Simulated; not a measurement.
**TaCl3F: one candidate of a structure search**

Where does this trial cell of TaCl3F go when cell and atoms are let free?

Computed with an electronic-structure code (DFT PBE, scalar-relativistic, plane waves, PAW, unless a step's input says otherwise).

## 1. The starting structure

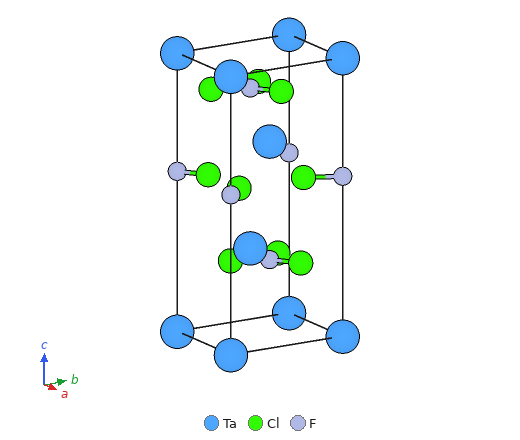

Start, viewed slightly off an axis; tantalum blue, chlorine green, fluorine light blue. Atoms on the faces are drawn again on the opposite ones. The cell drawn here is the conventional one.

Structure file:

```cif
data_structure
_symmetry_space_group_name_H-M 'R3m:H'
_symmetry_Int_Tables_number 160
_cell_length_a 6.5056
_cell_length_b 6.5056
_cell_length_c 10.8424
_cell_angle_alpha 90.000
_cell_angle_beta 90.000
_cell_angle_gamma 120.000
_cell_volume 397.41
loop_
_atom_site_label
_atom_site_type_symbol
_atom_site_symmetry_multiplicity
_atom_site_Wyckoff_symbol
_atom_site_fract_x
_atom_site_fract_y
_atom_site_fract_z
_atom_site_occupancy
Ta1 Ta 3 a 0.33333 0.66667 0.66471 1
Cl1 Cl 9 b 0.19180 0.38360 0.24308 1
F1 F 3 a 0.33333 0.66667 0.24078 1
```

The cell is invented: species swapped into a database cell of AgNO3 (R3m, No. 160), with Ta on the Ag sites, F on the N sites and Cl on the O sites. Lengths come from tabulated atomic sizes and are only a guess.

## 2. The guess as it stands, on a coarse mesh

input.yaml reads:

```yaml
crystal:
  lattice:
    - [3.25280609, 1.87800847, 3.61414906]
    - [-3.25280609, 1.87800847, 3.61414906]
    - [0.0, -3.75601694, 3.61414906]
  atoms:
    - { symbol: Ta, position: [0.99804002, 0.99804002, 0.99804002] }
    - { symbol: Cl, position: [0.434881, 0.434881, 0.85948098] }
    - { symbol: Cl, position: [0.85948098, 0.434881, 0.434881] }
    - { symbol: Cl, position: [0.434881, 0.85948098, 0.434881] }
    - { symbol: F, position: [0.574117, 0.574117, 0.574117] }
basis:
  ecutwfc: 420
kpoints:
  mp_grid: { grid: [3, 3, 3] }
hamiltonian:
  xc: pbe
scf:
  occupations: { method: gaussian, width: 0.1 }
  lower_state_search: "off"
output:
  forces: true
  stress: true
  eigenvalues: true
```

Launch:

```console
dft run input.yaml --threads 1 --pin off --max-ram 2560MiB --backend cpu --events-out ev --progress --plain --runs-dir out
```

Log, shortened:

```text
[...]
SCF converged after 10 iterations
Free energy (F): -13960.697831 eV
[...]
E sigma→0 (E₀):  -13960.660624 eV
Entropy (-TS):   -0.074415 eV (-14.883 meV/atom)
Fermi energy:    5.143684 eV
[...]
--- Forces (eV/Å), atoms counted from 1 ---
  atom   1  Ta     0.00000000     0.00000000     0.65866116
  atom   2  Cl     0.00000000   -14.94446652    -0.24294179
  atom   3  Cl    12.94228765     7.47223326    -0.24294179
  atom   4  Cl   -12.94228765     7.47223326    -0.24294179
  atom   5  F      0.00000000    -0.00000000     0.06976615
[...]
--- Stress (GPa, compression-positive) ---
       38.173905       0.000000       0.000000
        0.000000      38.173905       0.000000
        0.000000       0.000000      -5.840347
  P = ⅓ Tr σ = 23.5025 GPa (235.025 kbar)
--- Band table (eV; the first three rows and the last of 6) ---
  k-point 0: bands = ["-64.6079", "-30.9931", "-30.9931", "-30.9686", "-27.6780", "-14.4226", "-14.4226", "-10.3251", "-6.8783", "-6.7127", "-6.7127", "-0.0627", "-0.0627", "0.5248", "0.5248", "1.7042", "1.7361", "2.3032", "3.7655", "4.7783", "4.7783", "5.3407", "5.3407", "5.3873", [...]
[...]
```

Wall time 5.8 s (1 thread of Intel Xeon at 2.50GHz (Skylake/Cascade Lake), shared host); peak memory 0.35 GiB.

The probe gives pressure 23.5 GPa, largest force 14.95 eV/Å, gap on this mesh none (metal). A guess like this is first relaxed loosely on the coarse mesh.

## 3. Spin check on a coarse mesh

input.yaml: that of step 2 with these lines changed.

```diff
@@ -6,3 +6,3 @@
   atoms:
-    - { symbol: Ta, position: [0.99804002, 0.99804002, 0.99804002] }
+    - { symbol: Ta, position: [0.99804002, 0.99804002, 0.99804002], spin: 1.0 }
     - { symbol: Cl, position: [0.434881, 0.434881, 0.85948098] }
@@ -24 +24,4 @@
   eigenvalues: true
+  populations: true
+magnetization:
+  spin_polarized: true
```

Launch:

```console
dft run input.yaml --threads 1 --pin off --max-ram 2560MiB --backend cpu --events-out ev --progress --plain --runs-dir out
```

Log, shortened:

```text
[...]
SCF converged after 16 iterations
Magnetization: 3.1729 μB (22.0865 up, 18.9135 down)
Absolute magnetization: 3.8050 μB (∫|ρ↑−ρ↓|, with the PAW one-centre terms)
Spin contamination: 0.3103 ħ² per cell (⟨S²⟩ above its minimum at these occupations)
[...]
        0.000000      39.439027      -0.000000
        0.000000      -0.000000      -4.397610
  P = ⅓ Tr σ = 24.8268 GPa (248.268 kbar)
--- Band table (eV; the first three rows and the last of 12) ---
[... band rows left out ...]
[...]
--- Löwdin populations: 5 sites ---
  site symbol       q [e]    m [muB]
     0     Ta     12.4793     3.4918
     1     Cl      7.0341    -0.0776
     2     Cl      7.0341    -0.0776
     3     Cl      7.0341    -0.0776
     4      F      7.0942    -0.0986
  spilling = 0.007908 (of n_electrons = 41.000000)
```

It took 18 s on 1 thread of Intel Xeon at 2.50GHz (Skylake/Cascade Lake), shared host; peak memory 0.38 GiB.

Site by site:

```
atom  moment in the atom's sphere (μB)  Löwdin electrons
 Ta1                              2.67             12.48
 Cl2                             -0.02              7.03
 Cl3                             -0.02              7.03
 Cl4                             -0.02              7.03
  F5                             -0.09              7.09
```

The Löwdin counts miss 0.32 of the 41 electrons, which the atomic orbitals do not span, so they are no charges.

The same cell is solved with trial moments on Ta. The largest site moment that stays is 2.67 μB and the cell's total 3.17 μB. The workflow keeps spin only above 0.25 μB on a site, so spin is kept from here on.

[end of part 1 of 3]
